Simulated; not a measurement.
# GaN: geometry relaxation (part 1 of 2)

System: GaN (F-43m, 2 atoms in the cell).
Method: DFT LDA, scalar-relativistic, plane waves, PAW, no spin polarisation.

The structure derives from a Materials Project entry. It belongs to a series of runs on one base structure; here: relaxed at 18 GPa.

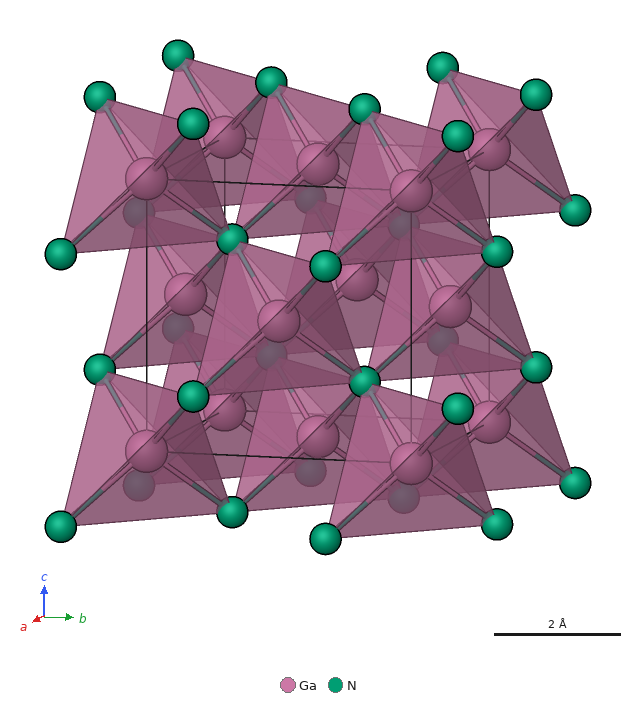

Fig. 1: The structure as given in the input (polyhedral view of the cell 4 times as large as that of the calculation, set on its symmetry axes, seen slightly off an axis; polyhedra are completed across the faces of the cell).

## The input
```yaml
crystal:
  lattice:
    - [0.0, 2.2038783766, 2.2038783766]
    - [2.2038783766, 0.0, 2.2038783766]
    - [2.2038783766, 2.2038783766, 0.0]
  atoms:
    - { symbol: Ga, position: [0.0, 0.0, 0.0] }
    - { symbol: "N", position: [0.75, 0.75, 0.75] }
basis:
  ecutwfc: 420
kpoints:
  mp_grid: { grid: [10, 10, 10] }
hamiltonian:
  xc: lda
scf:
  occupations: { method: fixed }
output:
  forces: true
  stress: true
  eigenvalues: true
  write_density: true
  write_potential: true
  elf: true
  volumetric_format: npy
relax:
  adjacent_minimum: "off"
  f_tol: 0.001
  max_steps: 60
  cell: { stress_tol: 0.02, p_target: 18.0 }
```

Run on 1 thread of Intel Xeon (Sapphire Rapids), 32 GiB of memory available, shared host.

Run as:
```bash
dft run input.yaml --threads 1 --pin off --max-ram 3072MiB --backend cpu --events-out ev --progress --plain --runs-dir out
```

## Output
```
Engine: dft, x86_64-unknown-linux-gnu
Pseudopotentials: kind: paw
Pseudopotential: Ga, paw, valence charge 13, recommended cutoff 420 eV (normal), Ga.paw
Pseudopotential: N, paw, valence charge 5, recommended cutoff 420 eV (normal), N.paw
Functional definition: SPW92
  exchange = slater_x
  correlation = pw_c
Crystal: 2 atoms, lattice volume = 21.409 Å³
Basis set: ecut = 420 eV, 411 PW (Γ)
Bands: 13, of which v1, the nominal top of the filled ones, is band 9 counted from 1 (8 counted from 0)
Symmetry: 24 space group operations
Space group: F-43m (ITA 216), of the structure as read, at distance tolerance 2.8e-5 Å
k-points: 47 of 1000 (time reversal used)
Non-local potential: Ga, projectors of the file, l = 0: 2, l = 1: 2, l = 2: 3, l = 3: 1
Non-local potential: N, projectors of the file, l = 0: 2, l = 1: 2, l = 2: 1
PAW form: soft (Blöchl's): semilocal exchange-correlation on the pseudo side does not see the compensation charge
PAW frozen core: Ga, regenerated for the run's functional, and the local potential with it (the file was generated under x = pbe(κ = 0.804, μ = 0.2195149727645171), c = pbe(β = 0.06672455060314922))
PAW frozen core: N, regenerated for the run's functional, and the local potential with it (the file was generated under x = pbe(κ = 0.804, μ = 0.2195149727645171), c = pbe(β = 0.06672455060314922))
PAW one-centre angular grid: Ga, 590 points (default); XC on 64 Gauss nodes
PAW one-centre angular grid: N, 110 points (default); XC on 64 Gauss nodes
Initial density: superposition of atomic densities (neutral atoms: chi_scale 0, normalization atom), corrected by the library's trained network
Initial wavefunctions: pseudopotential atomic-orbital guess
Functional: x = slater, c = lda
SCF iter   1: F=—  HF=-4082.078337 eV  |F-HF|=—  |Δ(HF+E_count)|=         —  Δρ=1.28e-2  dr2=3.21e-2  ethr=1.77e-3  ⟨swp⟩=4.6  Hψ=2880  notcnv=0  defer=69
preconditioner: auto → none  [insulator: Δε(μ)=2.067 eV  Ē_g=19.160 eV  n_scr=8 (ndim 8)  ℏωp=34.0 eV  f_vac=0.000  ε∞_Penn≈4.2]
SCF iter   2: F=—  HF=-4082.070122 eV  |F-HF|=—  |Δ(HF+E_count)|=   8.21e-3  Δρ=5.91e-3  dr2=4.84e-3  ethr=1.78e-4  ⟨swp⟩=2.4  Hψ=1296  notcnv=0  defer=92
SCF iter   3: F=—  HF=-4082.068597 eV  |F-HF|=—  |Δ(HF+E_count)|=   1.53e-3  Δρ=1.67e-3  dr2=2.40e-4  ethr=2.69e-5  ⟨swp⟩=2.1  Hψ=856  notcnv=0  defer=92
SCF iter   4: F=—  HF=-4082.068504 eV  |F-HF|=—  |Δ(HF+E_count)|=   9.26e-5  Δρ=5.79e-4  dr2=2.27e-5  ethr=1.33e-6  ⟨swp⟩=2.8  Hψ=1088  notcnv=0  defer=92
SCF iter   5: F=—  HF=-4082.068491 eV  |F-HF|=—  |Δ(HF+E_count)|=   1.31e-5  Δρ=3.68e-5  dr2=1.36e-7  ethr=1.26e-7  ⟨swp⟩=2.1  Hψ=1004  notcnv=0
SCF iter   6: F=-4082.068491 eV  HF=-4082.068491 eV  |F-HF|=3.71e-9  |Δ(HF+E_count)|=   1.24e-8  Δρ=7.61e-6  dr2=5.93e-9  ethr=5.56e-10  ⟨swp⟩=8.9  Hψ=4072  notcnv=0
SCF 1 converged in 6 iterations: F = -4082.068491 eV  dr2 = 5.93e-9
  greatest PAW one-centre occupation: 0.996 electrons in one spin orbital (limit 2), on the Ga atom at site 0 (counted from 0), in its partial waves of l = 2
relax step   1: F+E_penalty+E_count = -4082.06849106 eV  Δ(F+E_penalty+E_count) = +0.000e0 eV  max|allowed force component| = 1.665e-16 eV/Å  Δτ_max = 0.0000 Å  P = +6.998 GPa  Ω = 21.409 Å³  (6 SCF iters, dr2 threshold 1.00e-7 eV, accepted)
Crystal: 2 atoms, lattice volume = 20.798 Å³
Initial density: handed on by an earlier stage of this run
Initial wavefunctions: those handed on with the density
iter 1 solved again at ethr=5.07e-5 eV; its pass at ethr=3.10e-3 eV (dr2=9.13e-3 eV) is discarded
SCF iter   1: F=—  HF=-4082.033609 eV  |F-HF|=—  |Δ(HF+E_count)|=         —  Δρ=6.38e-3  dr2=9.14e-3  ethr=5.07e-5  ⟨swp⟩=1.0  Hψ=3631  notcnv=0  defer=1
preconditioner: auto → none  [insulator: Δε(μ)=2.403 eV  Ē_g=19.434 eV  n_scr=8 (ndim 8)  ℏωp=34.5 eV  f_vac=0.000  ε∞_Penn≈4.2]
SCF iter   2: F=—  HF=-4082.031313 eV  |F-HF|=—  |Δ(HF+E_count)|=   2.30e-3  Δρ=3.16e-3  dr2=1.61e-3  ethr=5.07e-5  ⟨swp⟩=2.4  Hψ=1063  notcnv=0  defer=92
SCF iter   3: F=—  HF=-4082.030839 eV  |F-HF|=—  |Δ(HF+E_count)|=   4.74e-4  Δρ=6.01e-4  dr2=4.15e-5  ethr=8.95e-6  ⟨swp⟩=2.0  Hψ=839  notcnv=0  defer=92
SCF iter   4: F=—  HF=-4082.030836 eV  |F-HF|=—  |Δ(HF+E_count)|=   2.97e-6  Δρ=1.70e-4  dr2=3.92e-6  ethr=2.30e-7  ⟨swp⟩=2.7  Hψ=1101  notcnv=0  defer=3
SCF iter   5: F=-4082.030834 eV  HF=-4082.030834 eV  |F-HF|=1.18e-8  |Δ(HF+E_count)|=   2.14e-6  Δρ=2.29e-5  dr2=3.75e-8  ethr=1.11e-9  ⟨swp⟩=7.9  Hψ=4467  notcnv=0
SCF 2 converged in 5 iterations: F = -4082.030834 eV  dr2 = 3.75e-8
relax step   2: F+E_penalty+E_count = -4082.03083394 eV  Δ(F+E_penalty+E_count) = +3.766e-2 eV  max|allowed force component| = 1.018e-16 eV/Å  Δτ_max = 0.0000 Å  P = +14.309 GPa  Ω = 20.798 Å³  energy of the carried Pulay correction = +2.654e-3 eV  (5 SCF iters, dr2 threshold 2.00e-7 eV, accepted)
Crystal: 2 atoms, lattice volume = 20.502 Å³
iter 1 solved again at ethr=1.28e-5 eV; its pass at ethr=3.10e-3 eV (dr2=2.31e-3 eV) is discarded
SCF iter   1: F=—  HF=-4082.002890 eV  |F-HF|=—  |Δ(HF+E_count)|=         —  Δρ=3.26e-3  dr2=2.33e-3  ethr=1.28e-5  ⟨swp⟩=1.4  Hψ=3264  notcnv=0  defer=92
preconditioner: auto → none  [insulator: Δε(μ)=2.471 eV  Ē_g=19.552 eV  n_scr=8 (ndim 8)  ℏωp=34.8 eV  f_vac=0.000  ε∞_Penn≈4.2]
SCF iter   2: F=—  HF=-4082.002292 eV  |F-HF|=—  |Δ(HF+E_count)|=   5.98e-4  Δρ=1.58e-3  dr2=3.88e-4  ethr=1.28e-5  ⟨swp⟩=2.4  Hψ=1087  notcnv=0  defer=92
SCF iter   3: F=—  HF=-4082.002177 eV  |F-HF|=—  |Δ(HF+E_count)|=   1.15e-4  Δρ=3.08e-4  dr2=1.03e-5  ethr=2.16e-6  ⟨swp⟩=2.0  Hψ=826  notcnv=0  defer=85
SCF iter   4: F=—  HF=-4082.002178 eV  |F-HF|=—  |Δ(HF+E_count)|=   1.01e-6  Δρ=8.86e-5  dr2=1.05e-6  ethr=5.72e-8  ⟨swp⟩=2.6  Hψ=1087  notcnv=0
SCF iter   5: F=-4082.002178 eV  HF=-4082.002178 eV  |F-HF|=2.67e-9  |Δ(HF+E_count)|=   6.49e-7  Δρ=1.25e-5  dr2=1.03e-8  ethr=1.11e-9  ⟨swp⟩=9.2  Hψ=5035  notcnv=0
SCF 3 converged in 5 iterations: F = -4082.002178 eV  dr2 = 1.03e-8
  Residual-converged pass: ⟨swp⟩=1.1  Hψ=803  notcnv=0  max |occ|·‖R‖ = 7.0e-9 eV (tolerance 1.0e-8 eV)  dr2=1.03e-8  dr2_onsite=3.66e-9  max |Δocc| = 0.0e0
relax step   3: F+E_penalty+E_count = -4082.00217756 eV  Δ(F+E_penalty+E_count) = +2.866e-2 eV  max|allowed force component| = 1.388e-16 eV/Å  Δτ_max = 0.0000 Å  P = +18.237 GPa  Ω = 20.502 Å³  energy of the carried Pulay correction = +3.965e-3 eV  (5 SCF iters, dr2 threshold 2.00e-7 eV, accepted)
Crystal: 2 atoms, lattice volume = 20.520 Å³
iter 1 solved again at ethr=4.85e-8 eV; its pass at ethr=3.10e-3 eV (dr2=8.73e-6 eV) is discarded
SCF iter   1: F=—  HF=-4082.004090 eV  |F-HF|=—  |Δ(HF+E_count)|=         —  Δρ=1.99e-4  dr2=8.73e-6  ethr=4.85e-8  ⟨swp⟩=1.4  Hψ=3168  notcnv=0
preconditioner: auto → none  [insulator: Δε(μ)=2.440 eV  Ē_g=19.542 eV  n_scr=8 (ndim 8)  ℏωp=34.8 eV  f_vac=0.000  ε∞_Penn≈4.2]
SCF iter   2: F=—  HF=-4082.004087 eV  |F-HF|=—  |Δ(HF+E_count)|=   2.25e-6  Δρ=9.57e-5  dr2=1.45e-6  ethr=4.85e-8  ⟨swp⟩=2.0  Hψ=945  notcnv=0
SCF iter   3: F=-4082.004087 eV  HF=-4082.004087 eV  |F-HF|=1.76e-8  |Δ(HF+E_count)|=   4.40e-7  Δρ=1.89e-5  dr2=3.84e-8  ethr=7.79e-10  ⟨swp⟩=7.3  Hψ=4193  notcnv=0
SCF 4 converged in 3 iterations: F = -4082.004087 eV  dr2 = 3.84e-8
relax step   4: F+E_penalty+E_count = -4082.00408693 eV  Δ(F+E_penalty+E_count) = -1.909e-3 eV  max|allowed force component| = 1.203e-16 eV/Å  Δτ_max = 0.0000 Å  P = +17.996 GPa  Ω = 20.520 Å³  energy of the carried Pulay correction = +3.887e-3 eV  (3 SCF iters, dr2 threshold 1.40e-7 eV, accepted)
Initial wavefunctions: pseudopotential atomic-orbital guess (no wavefunctions were taken with the density)
iter 1 solved again at ethr=2.78e-8 eV; its pass at ethr=3.10e-3 eV (dr2=5.01e-6 eV) is discarded
SCF iter   1: F=—  HF=-4082.000823 eV  |F-HF|=—  |Δ(HF+E_count)|=         —  Δρ=2.78e-4  dr2=2.49e-6  ethr=2.78e-8  ⟨swp⟩=3.0  Hψ=4635  notcnv=0  defer=60
preconditioner: auto → none  [insulator: Δε(μ)=2.441 eV  Ē_g=19.542 eV  n_scr=8 (ndim 8)  ℏωp=34.8 eV  f_vac=0.000  ε∞_Penn≈4.2]
SCF iter   2: F=—  HF=-4082.000826 eV  |F-HF|=—  |Δ(HF+E_count)|=   2.65e-6  Δρ=1.39e-4  dr2=9.40e-7  ethr=1.38e-8  ⟨swp⟩=2.8  Hψ=1034  notcnv=0  defer=13
SCF iter   3: F=—  HF=-4082.000824 eV  |F-HF|=—  |Δ(HF+E_count)|=   2.01e-6  Δρ=5.83e-5  dr2=1.74e-7  ethr=5.22e-9  ⟨swp⟩=3.0  Hψ=1020  notcnv=0
SCF iter   4: F=—  HF=-4082.000824 eV  |F-HF|=—  |Δ(HF+E_count)|=   1.18e-9  Δρ=4.27e-6  dr2=9.40e-10  ethr=9.68e-10  ⟨swp⟩=2.4  Hψ=1034  notcnv=0
SCF iter   5: F=—  HF=-4082.000824 eV  |F-HF|=—  |Δ(HF+E_count)|=  2.29e-10  Δρ=4.70e-7  dr2=2.32e-11  ethr=5.22e-12  ⟨swp⟩=2.5  Hψ=1026  notcnv=0
SCF iter   6: F=-4082.000824 eV  HF=-4082.000824 eV  |F-HF|=1.82e-12  |Δ(HF+E_count)|=  2.23e-11  Δρ=1.12e-7  dr2=1.51e-12  ethr=1.00e-12  ⟨swp⟩=6.0  Hψ=3187  notcnv=0
SCF 5 converged in 6 iterations: F = -4082.000824 eV  dr2 = 1.51e-12
relax step   5: F+E_penalty+E_count = -4082.00082399 eV  Δ(F+E_penalty+E_count) = +3.263e-3 eV  max|allowed force component| = 1.018e-16 eV/Å  Δτ_max = 0.0000 Å  P = +17.768 GPa  Ω = 20.520 Å³  stress off target by 2.32e-1 GPa  SCF on the basis re-selected at this cell (its energy is not comparable with the rows above)  (6 SCF iters)
basis re-selected at this cell: Δ(F+E_penalty+E_count) = +3.263e-3 eV, ΔP = -0.228 GPa vs the last step (what re-selecting the basis moved, of the pressure what is left beyond the Pulay correction that the steps carried, after the strain that the cell walked since its last selection, with what the two solves' SCF thresholds leave and, on support functions, any second-order correction that the steps lacked; it is no measure of the basis error at this ecutwfc). This SCF's stress stands 2.32e-1 GPa from its target on what of the cell is left free (relax.cell.stress_tol is 2.00e-2 GPa) and its largest allowed force component is 1.02e-16 eV/Å (relax.f_tol is 1.00e-3 eV/Å): not within both, so this SCF does not close the relaxation
Crystal: 2 atoms, lattice volume = 20.503 Å³
iter 1 solved again at ethr=4.44e-8 eV; its pass at ethr=3.10e-3 eV (dr2=7.99e-6 eV) is discarded
SCF iter   1: F=—  HF=-4081.999013 eV  |F-HF|=—  |Δ(HF+E_count)|=         —  Δρ=1.91e-4  dr2=8.00e-6  ethr=4.44e-8  ⟨swp⟩=1.5  Hψ=3159  notcnv=0
preconditioner: auto → none  [insulator: Δε(μ)=2.448 eV  Ē_g=19.549 eV  n_scr=8 (ndim 8)  ℏωp=34.8 eV  f_vac=0.000  ε∞_Penn≈4.2]
SCF iter   2: F=—  HF=-4081.999011 eV  |F-HF|=—  |Δ(HF+E_count)|=   2.05e-6  Δρ=9.19e-5  dr2=1.32e-6  ethr=4.44e-8  ⟨swp⟩=2.0  Hψ=968  notcnv=0
SCF iter   3: F=-4081.999010 eV  HF=-4081.999010 eV  |F-HF|=1.04e-8  |Δ(HF+E_count)|=   3.93e-7  Δρ=1.80e-5  dr2=3.46e-8  ethr=7.46e-10  ⟨swp⟩=7.3  Hψ=4193  notcnv=0
SCF 6 converged in 3 iterations: F = -4081.999010 eV  dr2 = 3.46e-8
relax step   6: F+E_penalty+E_count = -4081.99901016 eV  Δ(F+E_penalty+E_count) = +1.814e-3 eV  max|allowed force component| = 1.018e-16 eV/Å  Δτ_max = 0.0000 Å  P = +17.999 GPa  Ω = 20.503 Å³  energy of the carried Pulay correction = +7.510e-5 eV  (3 SCF iters, dr2 threshold 1.34e-7 eV, accepted)
iter 1 solved again at ethr=2.37e-8 eV; its pass at ethr=3.10e-3 eV (dr2=4.27e-6 eV) is discarded
SCF iter   1: F=—  HF=-4081.998984 eV  |F-HF|=—  |Δ(HF+E_count)|=         —  Δρ=1.86e-5  dr2=3.54e-8  ethr=2.37e-8  ⟨swp⟩=3.0  Hψ=4634  notcnv=0  defer=59
preconditioner: auto → none  [insulator: Δε(μ)=2.446 eV  Ē_g=19.549 eV  n_scr=8 (ndim 8)  ℏωp=34.8 eV  f_vac=0.000  ε∞_Penn≈4.2]
SCF iter   2: F=—  HF=-4081.998983 eV  |F-HF|=—  |Δ(HF+E_count)|=   1.85e-6  Δρ=8.70e-6  dr2=7.36e-9  ethr=1.97e-10  ⟨swp⟩=1.8  Hψ=784  notcnv=0  defer=11
SCF iter   3: F=—  HF=-4081.998983 eV  |F-HF|=—  |Δ(HF+E_count)|=  2.05e-10  Δρ=3.72e-6  dr2=2.71e-9  ethr=4.09e-11  ⟨swp⟩=2.6  Hψ=1017  notcnv=0  defer=11
SCF iter   4: F=—  HF=-4081.998983 eV  |F-HF|=—  |Δ(HF+E_count)|=   1.20e-9  Δρ=3.74e-7  dr2=1.09e-11  ethr=1.51e-11  ⟨swp⟩=2.0  Hψ=986  notcnv=0  defer=11
SCF iter   5: F=-4081.998983 eV  HF=-4081.998983 eV  |F-HF|=3.64e-12  |Δ(HF+E_count)|=  1.36e-12  Δρ=1.60e-7  dr2=2.75e-12  ethr=1.00e-12  ⟨swp⟩=6.4  Hψ=3101  notcnv=0
SCF 7 converged in 5 iterations: F = -4081.998983 eV  dr2 = 2.75e-12
relax step   7: F+E_penalty+E_count = -4081.99898258 eV  Δ(F+E_penalty+E_count) = +2.759e-5 eV  max|allowed force component| = 1.110e-16 eV/Å  Δτ_max = 0.0000 Å  P = +17.997 GPa  Ω = 20.503 Å³  stress off target by 3.44e-3 GPa  SCF on the basis re-selected at this cell (its energy is not comparable with the rows above)  (5 SCF iters)
```

Timing: the LDA cell relaxation behind this (2 atoms in its input) took 13 s on one thread of Intel Xeon Platinum 8488C (Sapphire Rapids). The machine was shared with other jobs. The program was a development build.
